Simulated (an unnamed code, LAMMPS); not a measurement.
# How settings change the result for liquid mixture of diethyl ether and H2O at 340 K (219 atoms)

Aim: see how far forces, energy, pressure and gap of liquid mixture of diethyl ether and H2O at 340 K (219 atoms) move when the settings change, and what each change costs. A setting counts as converged where the r.m.s. difference of forces stays under 1 % of the r.m.s. force.

Method: Kohn-Sham DFT, PBE+D4, PAW (set soft_2), plane waves, in the unnamed code.

## (1) Starting point

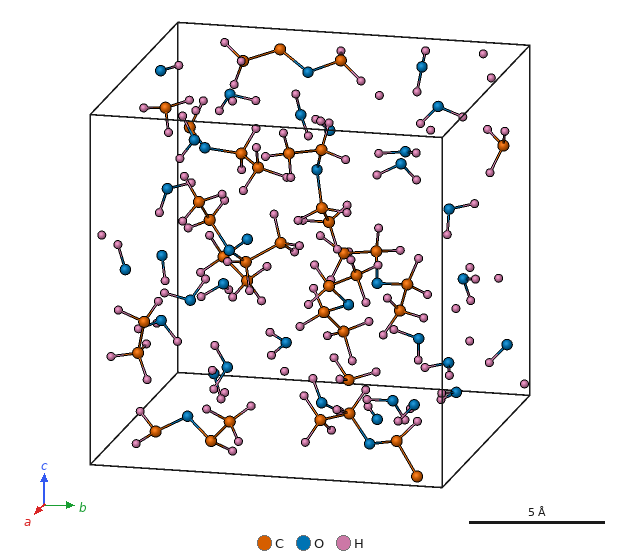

The cell as given, slightly off an axis (carbon orange, oxygen blue, hydrogen pink). Bonds to atoms that aren't drawn are left out. Some periodic images of atoms are drawn too.

The cell holds 219 atoms: 36 C, 37 O and 146 H. Cell: a = 13.532 Å, b = 13.532 Å, c = 13.532 Å, α = 90.0°, β = 90.0°, γ = 90.0°. 9 diethyl ether, 28 H2O placed at random, at 0.785 g/cm³; overlaps pushed apart, then 10 ps at 450 K with MMFF94 bonds, angles, torsions, charges and radii (Halgren, J. Comput. Chem. 17, 490 (1996)) in harmonic and 12-6 forms; SPC/E water (Berendsen, Grigera and Straatsma, J. Phys. Chem. 91, 6269 (1987)). Snapshot after 20 ps at 340 K and fixed volume.

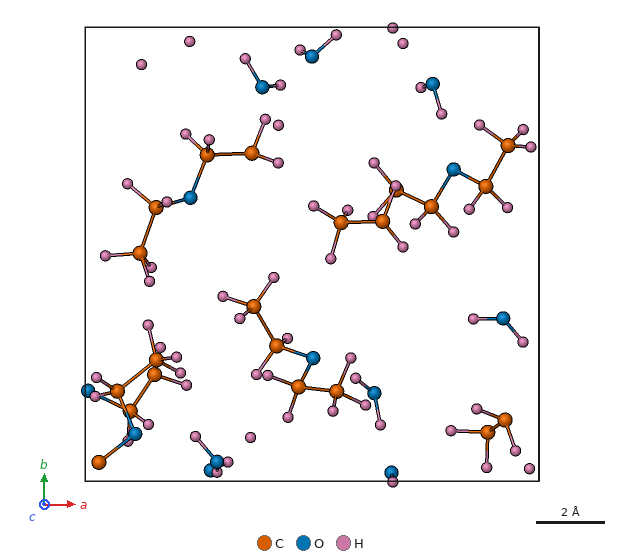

A slice 6 Å thick through the middle of the cell. Bonds to atoms that aren't drawn are left out.

Limits known from the start: The network of contacts between molecules at the start is that of the classical potential that made the cell, and needn't be the one that DFT or experiment would give. The density was typed from a rule of thumb and may lie off the real one at this temperature. Sampling is at Γ alone, for a cell whose shortest periodic width is 14 Å.

## (2) How the cell was made

A classical potential supplies the starting structure, since it reaches far longer times than DFT.

This step: classical MD, MMFF94 bonds, angles, torsions, charges and radii (Halgren, J. Comput. Chem. 17, 490 (1996)) in harmonic and 12-6 forms; SPC/E water (Berendsen, Grigera and Straatsma, J. Phys. Chem. 91, 6269 (1987)) (LAMMPS 22 Jul 2025 - Update 4).

Input file in.lmp:

```
# liquid mixture of diethyl ether and H2O
units real
atom_style full
boundary p p p
bond_style harmonic
angle_style harmonic
dihedral_style opls
improper_style harmonic
special_bonds lj 0 0 0.5 coul 0 0 0.75
read_data data.lmp
neigh_modify delay 0 every 1 check yes one 4000
comm_modify cutoff 12.0
timestep 0.5
thermo_style custom step time temp pe press density
thermo_modify norm yes
# push overlapping molecules apart
pair_style soft 2.6
pair_coeff * * 0.0
variable a equal ramp(1,60)
fix ad all adapt 1 pair soft a * * v_a
velocity all create 450 595628 mom yes dist gaussian
fix lim all nve/limit 0.03
fix lan all langevin 450 450 50 595629 zero yes
thermo 1000
run 3000 post no
unfix ad
pair_style lj/cut/coul/long 9.0
pair_modify mix arithmetic tail yes
pair_coeff 1 1 0.0678 3.3680   # C
pair_coeff 2 2 0.0763 3.0430   # O
pair_coeff 3 3 0.0216 2.5400   # H
pair_coeff 4 4 0.1553 3.1660   # O
pair_coeff 5 5 0.0000 1.0000   # H
kspace_style pppm 1.0e-4
# [... 18 lines left out ...]
compute msd all msd com yes
thermo 5000
fix md all nvt temp 340 340 100
run 20000 post no
print "== T340: mean square displacement over the hold $(c_msd[4]:%.2f) A^2"
unfix md
uncompute msd
write_dump all custom T340.dump id type xs ys zs modify sort id
```

Run with:

```
> lmp -in in.lmp -log none -nocite
```

Numbers of over 12 decimals in the logs are rounded to 6 here.

The log of the run:

```text
LAMMPS (22 Jul 2025 - Update 4)
Reading data file ...
  orthogonal box = (0 0 0) to (13.53248 13.53248 13.53248)
  219 atoms
  orthogonal box = (0 0 0) to (13.53248 13.53248 13.53248)
  182 bonds
  253 angles
  216 dihedrals
   Step          Time           Temp          PotEng         Press         Density
         0   0              450            0.047324319    3201.5739      0.78499914
      1000   500            415.14625      1.1197899      16481.152      0.78499914
      2000   1000           387.94512      1.0735794      10384.105      0.78499914
      3000   1500           449.03329      1.0392618      22119.616      0.78499914
PPPM initialization ...
  G vector (1/distance) = 0.2958205
  grid = 8 8 8
  estimated relative force accuracy = 3.6760617e-05
   Step          Time           Temp          PotEng         Press         Density
      3000   1500           449.03329      0.39982071     3773.5407      0.78499914
      3100   1550           449.03329     -1.4711231      1496.2853      0.78499914
      3200   1600           449.03329     -1.7134609      1681.8493      0.78499914
      3300   1650           449.03329     -1.8718142      1942.1733      0.78499914
[... 2 lines left out ...]
  Energy initial, next-to-last, final =
     0.399820713126552  -1.87138685497071  -1.87181417792744
  Force two-norm initial, final = 635.96512 17.355417
  Iterations, force evaluations = 300 600
   Step          Time           Temp          PotEng         Press         Density
         0   0              450           -1.8718142      1953.7607      0.78499914
      1000   500            457.74242     -0.68643084     3143.4428      0.78499914
      2000   1000           423.7876      -0.5307831     -3977.6049      0.78499914
   Step          Time           Temp          PotEng         Press         Density
      2000   1000           486.24051     -0.76258152    -2960.5114      0.78499914
[... 5 lines left out ...]
   Step          Time           Temp          PotEng         Press         Density
[... 4 lines left out ...]
   Step          Time           Temp          PotEng         Press         Density
[... 2 lines left out ...]
     25000   24000          332.26109     -1.0844209      1022.7275      0.78499914
     30000   29000          329.41422     -1.0711007      2501.556       0.78499914
     35000   34000          368.24706     -0.90389118     1126.9849      0.78499914
     37000   36000          349.72742     -0.8615227      5989.5647      0.78499914
== T340: mean square displacement over the hold 24.00 A^2
```

The input also reads data.lmp (atoms, bonds and types; not printed here).

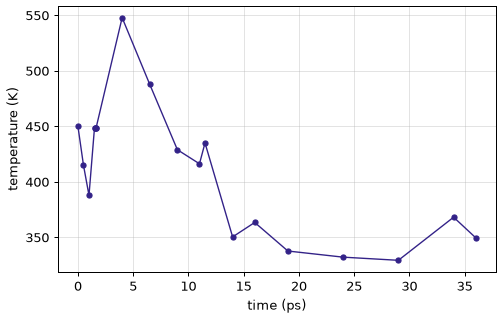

Temperature against time.

## (3) Plane-wave single point

The first run fixes the reference, at a cutoff of 420 eV.

Input file input.yaml:

```yaml
crystal:
  lattice:
    - [13.53248, 0.0, 0.0]
    - [0.0, 13.53248, 0.0]
    - [0.0, 0.0, 13.53248]
  atoms:
    - { symbol: C, position: [0.15722, 0.26733, 0.64451] }
    - { symbol: C, position: [0.07125, 0.19847, 0.65695] }
    - { symbol: O, position: [0.11044, 0.10438, 0.67778] }
    - { symbol: C, position: [0.03057, 0.04167, 0.7111] }
    - { symbol: C, position: [0.08486, 0.946, 0.73228] }
    - { symbol: H, position: [0.21028, 0.23848, 0.59049] }
    - { symbol: H, position: [0.20169, 0.2735, 0.71351] }
    - { symbol: H, position: [0.13904, 0.34419, 0.61669] }
    - { symbol: H, position: [0.0252, 0.22863, 0.7187] }
    - { symbol: H, position: [0.02228, 0.18701, 0.59751] }
    - { symbol: H, position: [0.00621, 0.07398, 0.78264] }
    - { symbol: H, position: [0.97906, 0.02768, 0.65201] }
    - { symbol: H, position: [0.12429, 0.9179, 0.66341] }
    - { symbol: H, position: [0.14261, 0.96464, 0.7898] }
    - { symbol: H, position: [0.03449, 0.88853, 0.76174] }
    - { symbol: C, position: [0.68896, 0.13672, 0.94671] }
    - { symbol: C, position: [0.74832, 0.12346, 0.03655] }
    - { symbol: O, position: [0.76559, 0.2183, 0.09076] }
    - { symbol: C, position: [0.80827, 0.29577, 0.03656] }
    - { symbol: C, position: [0.86505, 0.36282, 0.11097] }
    - { symbol: H, position: [0.74317, 0.1584, 0.89155] }
    - { symbol: H, position: [0.63373, 0.1908, 0.95717] }
    - { symbol: H, position: [0.64936, 0.06473, 0.931] }
    - { symbol: H, position: [0.71086, 0.07011, 0.0807] }
    - { symbol: H, position: [0.81561, 0.08479, 0.01699] }
    - { symbol: H, position: [0.86883, 0.26728, 0.9944] }
    - { symbol: H, position: [0.76136, 0.34505, 0.99846] }
    - { symbol: H, position: [0.90218, 0.30639, 0.15312] }
    - { symbol: H, position: [0.92391, 0.40213, 0.07268] }
    - { symbol: H, position: [0.81808, 0.41192, 0.14665] }
    - { symbol: C, position: [0.68584, 0.64165, 0.33941] }
    - { symbol: C, position: [0.76293, 0.60497, 0.41273] }
    [... 181 atom lines left out ...]
    - { symbol: O, position: [0.29089, 0.04288, 0.60459] }
    - { symbol: H, position: [0.29076, 0.02003, 0.53432] }
    - { symbol: H, position: [0.24319, 0.09878, 0.61241] }
    - { symbol: O, position: [0.22498, 0.99153, 0.20374] }
    - { symbol: H, position: [0.29382, 0.01366, 0.21896] }
    - { symbol: H, position: [0.22665, 0.94142, 0.14945] }
kpoints:
  mp_grid: { grid: [1, 1, 1] }
hamiltonian:
  xc: pbe
  dispersion: d4
scf:
  occupations: { method: gaussian, width: 0.05 }
output:
  forces: true
  stress: true
  populations: intrinsic
  dos:
    method: { smearing: { sigma: 0.1 } }
    de: 0.1
    projected: { site_lists: { C: [C], H: [H], O: [O] } }
  eigenvalues: true
  write_density: true
  write_potential: true
  volumetric_format: npy
  elf: true
```

Run with:

```
> dft run input.yaml --threads 8 --pin off --max-ram 15872MiB --backend cpu --events-out ev --progress --plain --runs-dir out
```

The log of the run:

```text
Engine: dft, x86_64-unknown-linux-gnu
Pseudopotentials: kind: paw
Pseudopotential: C, paw, valence charge 4, recommended cutoff 420 eV (normal), C.paw
Pseudopotential: O, paw, valence charge 6, recommended cutoff 420 eV (normal), O.paw
Pseudopotential: H, paw, valence charge 1, recommended cutoff 420 eV (normal), H.paw
Functional definition: PBE
  parameter kappa = 0.804
  parameter beta = 0.066725
  exchange = pbe_x(kappa = kappa, mu = beta*pi^2/3)
  correlation = pbe_c(beta = beta)
Crystal: 219 atoms, lattice volume = 2478.176 Å³
Basis set: ecut = 420 eV, 48489 PW (Γ), exchange–correlation on 192×192×192 points (8 copies of the dense FFT grid, shifted against one another)
Bands: 475, of which v1, the nominal top of the filled ones, is band 256 counted from 1 (255 counted from 0)
Symmetry: 1 space group operations
Space group: P1 (ITA 1), of the structure as read, at distance tolerance 1.4e-4 Å
k-points: 1
Non-local potential: C, projectors of the file, l = 0: 2, l = 1: 2, l = 2: 1
Non-local potential: O, projectors of the file, l = 0: 2, l = 1: 2, l = 2: 1
Non-local potential: H, projectors of the file, l = 0: 2, l = 1: 1
PAW form: soft (Blöchl's): semilocal exchange-correlation on the pseudo side does not see the compensation charge
PAW one-centre angular grid: C, 110 points (default); XC on 64 Gauss nodes
PAW one-centre angular grid: O, 110 points (default); XC on 64 Gauss nodes
PAW one-centre angular grid: H, 110 points (default); XC on 64 Gauss nodes
Initial density: superposition of atomic densities (neutral atoms: chi_scale 0, normalization atom), corrected by the library's trained network
Initial wavefunctions: pseudopotential atomic-orbital guess
Functional: x = pbe(κ = 0.804, μ = 0.219515), c = pbe(β = 0.066725)
SCF iter   1: F=—  HF=-32368.988743 eV  |F-HF|=—  |Δ(HF+E_count)|=         —  Δρ=4.01e-3  dr2=7.89e-1  ethr=1.77e-3  ⟨swp⟩=6.0  Hψ=2230  notcnv=0  defer=75
preconditioner: auto → Resta (q_TF=auto, 2.098 Å⁻¹)  ε∞=2.1  [insulator: Δε(μ)=4.407 eV  Ē_g=16.034 eV  σ=0.050 eV  W_gap=1.00  n_scr=388 (ndim 8)  ℏωp=16.7 eV  f_vac=0.320  D(μ)=0.00/eV (n_scr^D=0)  ε∞_Penn≈2.1]
SCF iter   2: F=—  HF=-32368.787262 eV  |F-HF|=—  |Δ(HF+E_count)|=   2.01e-1  Δρ=2.08e-3  dr2=1.88e-1  ethr=1.54e-4  ⟨swp⟩=2.0  Hψ=602  notcnv=0  defer=212
SCF iter   3: F=—  HF=-32368.751214 eV  |F-HF|=—  |Δ(HF+E_count)|=   3.60e-2  Δρ=1.12e-3  dr2=4.55e-2  ethr=3.67e-5  ⟨swp⟩=2.0  Hψ=526  notcnv=0  defer=212
SCF iter   4: F=—  HF=-32368.743215 eV  |F-HF|=—  |Δ(HF+E_count)|=   8.00e-3  Δρ=4.97e-4  dr2=6.75e-3  ethr=8.88e-6  ⟨swp⟩=2.0  Hψ=810  notcnv=0  defer=212
SCF iter   5: F=—  HF=-32368.742093 eV  |F-HF|=—  |Δ(HF+E_count)|=   1.12e-3  Δρ=1.54e-4  dr2=6.73e-4  ethr=1.32e-6  ⟨swp⟩=2.0  Hψ=526  notcnv=0  defer=212
SCF iter   6: F=—  HF=-32368.742012 eV  |F-HF|=—  |Δ(HF+E_count)|=   8.10e-5  Δρ=6.31e-5  dr2=8.41e-5  ethr=1.31e-7  ⟨swp⟩=2.0  Hψ=526  notcnv=0  defer=212
SCF iter   7: F=—  HF=-32368.742162 eV  |F-HF|=—  |Δ(HF+E_count)|=   1.50e-4  Δρ=2.46e-5  dr2=1.40e-5  ethr=1.64e-8  ⟨swp⟩=2.0  Hψ=518  notcnv=0  defer=212
SCF iter   8: F=—  HF=-32368.742160 eV  |F-HF|=—  |Δ(HF+E_count)|=   2.18e-6  Δρ=6.04e-6  dr2=1.25e-6  ethr=2.73e-9  ⟨swp⟩=2.0  Hψ=515  notcnv=0  defer=212
SCF iter   9: F=—  HF=-32368.742160 eV  |F-HF|=—  |Δ(HF+E_count)|=   1.38e-8  Δρ=3.27e-6  dr2=2.68e-7  ethr=2.45e-10  ⟨swp⟩=2.0  Hψ=519  notcnv=0  defer=212
SCF iter  10: F=-32368.742160 eV  HF=-32368.742160 eV  |F-HF|=6.05e-9  |Δ(HF+E_count)|=   1.32e-8  Δρ=1.01e-6  dr2=3.09e-8  ethr=1.95e-11  ⟨swp⟩=21.0  Hψ=4233  notcnv=0
SCF 1 converged in 10 iterations: F = -32368.742160 eV  dr2 = 3.09e-8
  greatest PAW one-centre occupation: 0.866 electrons in one spin orbital (limit 2), on the O atom at site 77 (counted from 0), in its partial waves of l = 0
WARN: The input density's exchange-correlation potential varies sharply where the density is thin. Do not read a vacuum level from v_tot or v_xc, or from such a field of the output density. On a cell that repeats whose density bears no net charge and no dipole along the vacuum's axis use v_es (v_loc + v_h of the components); [...]
SCF converged after 10 iterations
Free energy (F): -32368.742160 eV
Harris-Foulkes:  -32368.742160 eV  (|F-HF|=6.05e-9)
Internal energy: -32368.742160 eV  (E = F + TS)
E sigma→0 (E₀):  -32368.742160 eV
Fermi energy:    0.057794 eV
--- Per-component energies (eV) ---
  E_band       = -4722.073324
  E_kinetic    = 11805.821398
  E_local      = -44519.261291  (includes V_loc(G=0)·N_el)
  E_nonlocal   = 3007.216067
  E_hartree    = 16983.346885
  E_xc         = -5754.896226
  E_vxc        = -7292.027993  (∫ρ·V_xc dr)
  E_paw        = -9526.281857  (= ΣΔE_a)
  E_vpaw       = -1690.404004  (= ΣTr[D̂ρ^β])
  E_aug_tail   = -0.097969  (compensation charges beyond the density's cutoff)
  E_ewald      = -4357.793550
  E_disp       = -6.795615  (pairwise vdW)
  E_smearing   = -0.000000  (= −TS)
  E_closure    = 0.000000  (closes the sum)
  Σ components = -32368.742160   (vs F -32368.742160, Δ=0.00e0)
--- Forces (eV/Å), atoms counted from 1 ---
  atom   1  C      0.74807937     1.23296777    -0.55205807
  atom   2  C      0.49756579     0.92831850     1.46036477
  atom   3  O     -0.81300484     0.03812236     0.54215431
  atom   4  C      2.60232947    -0.69948412     0.71235929
  atom   5  C      0.79677819    -0.56845367     0.26455102
  atom   6  H      0.00028326    -0.09042789    -0.30728641
  atom   7  H     -0.49912019     0.03397185    -0.25889394
  atom   8  H     -0.07485147    -0.96884831     0.50359187
  atom   9  H      0.09228820    -0.38431382    -0.03417385
  atom  10  H     -0.88804670     0.51039441    -1.63760888
  atom  11  H     -0.77327184    -0.15089680    -0.59596295
  atom  12  H     -1.01472487     0.48311294    -0.26590347
  atom  13  H     -0.63035145     0.34656829     1.03920273
  atom  14  H     -0.55773209    -0.55628196    -0.65060931
[...]
atom 218  H     -0.76103900    -0.61979453    -0.74948726
  atom 219  H      0.64371694     0.53220228     0.74316565
  max |Σ_I F_I| component: 2.71e-5 eV/Å
--- Stress (GPa, compression-positive) ---
        0.586433      -0.391197      -0.238573
       -0.391197       0.602827      -0.576415
       -0.238573      -0.576415       0.622100
  P = ⅓ Tr σ = 0.6038 GPa (6.038 kbar)
--- Band table (eV) ---
  k-point 0: bands = ["-23.7628", "-23.2588", "-23.1897", "-22.8945", [... 459 levels ...], "10.0149", "10.0293", "10.0722", "10.0896", "10.1177", "10.1450", "10.1747", "10.2125", "10.2341", "10.2426", "10.2685", "10.2806"]
--- intrinsic populations: 219 sites ---
  site symbol       q [e]
     0      C      4.5070
     1      C      4.1172
     2      O      6.3900
[...]
218      H      0.6299
  spilling = -0.000000 (of n_electrons = 512.000000)
```

The job ended after 9.7 s (8 threads of AMD EPYC 9R45, shared host; peak memory 3.5 GiB; 71 s of CPU time).

The program notes that the exchange-correlation potential is rough where the density is thin.

The run gave:

* free energy: -32368.7422 eV
* free energy per atom: -147.8025 eV/atom
* SCF cycles: 10
* pressure: 0.6038 GPa
* r.m.s. force component: 0.8541 eV/Å
* longest force: 4.579 eV/Å
* Fermi energy: 0.05779 eV
* gap (highest filled to lowest empty level): 3.8 eV

The r.m.s. force component of 0.85 eV/Å and the pressure of 0.60 GPa set the scale for the differences below.

## (4) Support functions high

The cell is solved in localised support functions. Besides, the program derives a nominal cutoff of 631 eV for this run, against the reference's 420.

This step: Kohn-Sham DFT, PBE+D4, PAW (set soft_2), localised support functions (high) (unnamed code).

input.yaml, the sections that differ from step 3:

```yaml
scf:
  occupations: { method: gaussian, width: 0.05 }
  eigensolver: { kind: { support_functions: { accuracy: high } } }
  max_iter: 150
output:
  forces: true
  stress: true
  populations: true
  dos:
    method: { smearing: { sigma: 0.1 } }
    de: 0.1
    projected: { site_lists: { C: [C], H: [H], O: [O] } }
  eigenvalues: true
# crystal, kpoints, hamiltonian: as in step 3
```

The log of the run:

```text
Warning: scf.eigensolver.kind.support_functions: disabling space-group detection — the functions' gradient is summed over unrotated k-points, so no spatial operation reduces the k-mesh or symmetrises the density; time reversal is kept, so that k and −k are solved as one point where they differ and the mesh holds both, and exact exchange and, on two spinor components, a DFT+U term hold to it where the run has them: [...]
Warning: basis.ecutwfc = 631 eV, auto-derived: no grid that the accuracy of the support functions lays serves the files at the lower one that their records recommend; a deck with other species or settings can derive another value
settings of this run that can trade accuracy for cost: scf.eigensolver.kind.support_functions [...]
[...]
Crystal: 219 atoms, lattice volume = 2478.176 Å³
Basis set: ecut = 631 eV, 88959 PW (Γ), exchange–correlation on 256×256×256 points (8 copies of the dense FFT grid, shifted against one another)
Bands: 308, of which v1, the nominal top of the filled ones, is band 256 counted from 1 (255 counted from 0)
Symmetry: 1 space group operations
k-points: 1
[...]
SCF iter   1: F=—  HF=-32424.175960 eV  |F-HF|=—  |Δ(HF+E_count)|=         —  Δρ=1.06e-1  dr2=2.88e2  ethr=1.00e-1
[...]
SCF iter  19: F=—  HF=-32369.728799 eV  |F-HF|=—  |Δ(HF+E_count)|=   2.79e-4  Δρ=7.09e-7  dr2=2.39e-8  ethr=1.05e-11  κ⁻¹=3.3e-1(r=2)
SCF iter  20: F=-32369.729014 eV  HF=-32369.729014 eV  |F-HF|=4.31e-9  |Δ(HF+E_count)|=   2.15e-4  Δρ=2.48e-7  dr2=3.93e-9  ethr=4.67e-12
SCF 1 converged in 20 iterations: F = -32369.732068 eV  dr2 = 3.93e-9
[...]
output.dos: on the support functions the solved levels are converged up to 4.533 eV from the Fermi level, so that the curves end at 3.982 eV, below the run's highest bands: a larger scf.n_extra_bands or scf.max_iter (beside forces or a stress its default or more) can extend them
SCF converged after 20 iterations
Stability not checked: this state was not tested for a lower state beside it, because the mixer in use, unlike msr1, does not test its closes by its own steps (another_mixer; see scf.mixing.algorithm and scf.lower_state_search)
Free energy (F): -32369.732068 eV
[...]
Internal energy: -32369.732068 eV  (E = F + TS)
E sigma→0 (E₀):  -32369.732068 eV
Fermi energy:    0.057023 eV
[...]
Σ components = -32369.732068   (vs F -32369.732068, Δ=0.00e0)
--- Forces (eV/Å), atoms counted from 1 ---
  atom   1  C      0.75892973     1.23960418    -0.55403731
  atom   2  C      0.48511647     0.92767337     1.46011614
  atom   3  O     -0.81467869     0.03919112     0.54164691
  atom   4  C      2.59272945    -0.69460724     0.71208236
[...]
atom 219  H      0.64518059     0.54481726     0.75714421
  max |Σ_I F_I| component: 2.20e-3 eV/Å
--- Stress (GPa, compression-positive) ---
        0.540665      -0.387786      -0.235728
       -0.387786       0.555785      -0.575448
       -0.235728      -0.575449       0.570728
  P = ⅓ Tr σ = 0.5557 GPa (5.557 kbar)
--- Band table (eV) ---
[...]
--- Löwdin populations: 219 sites ---
  site symbol       q [e]
     0      C      4.4424
     1      C      4.0537
     2      O      6.3405
[...]
218      H      0.6218
  spilling = 0.012998 (of n_electrons = 512.000000)
[...]
```

The job ended after 2.7 min (8 threads; peak memory 13 GiB; 21 min of CPU time).

The program notes that the band table was not solved further than the SCF left it and it switched symmetry off.

Keys that differ from the reference: support_functions.accuracy = "high" and scf.max_iter = 150.

Forces differ from the reference by 9.1 meV/Å r.m.s., 1.1 % of their size, over a tolerance of 1 %; the energy by -4.5 meV/atom and the pressure by -0.048 GPa. It took 2.7 min and 20 cycles; the reference's time can't be set against it, since the two runs asked for unlike analyses.

(Continued in part 2 of 3.)

[Logs are printed without paths, hosts, clocks, repeated set-up lines and the standing remarks that a program may print on its own settings, such as how far it seeks lower states.]

[Hosts, paths, dates, database ids (printed as entryN), source tags and the programs' standing remarks are cut or masked in the printed files.]

[The MMFF94 radii named for the starting cell were scaled by 0.96; in molecules described by MMFF94, hydrogen bound to N, O or S took a small fixed 12-6 site in their place.]
